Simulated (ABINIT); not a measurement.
# Electron bands of CsPbF₃

CsPbF₃, cubic, space group Pm3̄m (No. 221); a = 4.775 Å. The plot shows bands taken from a PBEsol calculation by ABINIT (a plane-wave cutoff of 980 eV). Dots are the computed points. Zero is the top of the valence band.

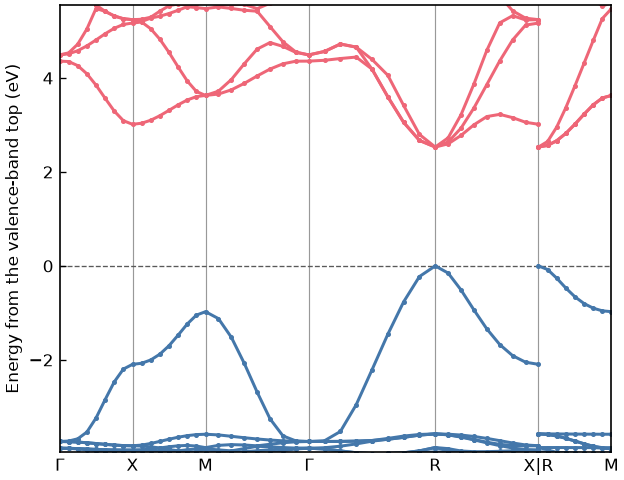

Both band edges lie at R on this path. The smallest gap on the path, 2.53 eV, is a vertical one to within 0.01 eV. Gaps from PBEsol tend to fall short of measured ones, often by a third or more. The run leaves out spin–orbit coupling, which for Pb splits and shifts bands noticeably.

| point | highest filled (eV) | lowest empty (eV) | difference (eV) |
| --- | --- | --- | --- |
| Γ | −3.74 | 4.36 | 8.10 |
| X | −2.10 | 3.01 | 5.11 |
| M | −0.97 | 3.63 | 4.60 |
| R | 0.00 | 2.53 | 2.53 |

Wall times in the study that this comes from, which may hold more runs than are used here (ABINIT, PBEsol, CsPbF3, 5 atoms, cutoff 36 Ha), all on 4 MPI ranks of Arm Neoverse V2, shared host:

| run | k-mesh | wall time |
| --- | --- | --- |
| SCF | 4×4×4 | 34 s |
| bands | – | 79 s |

Each time is that of one step. Some steps read the files of earlier runs, which need not all be listed here.
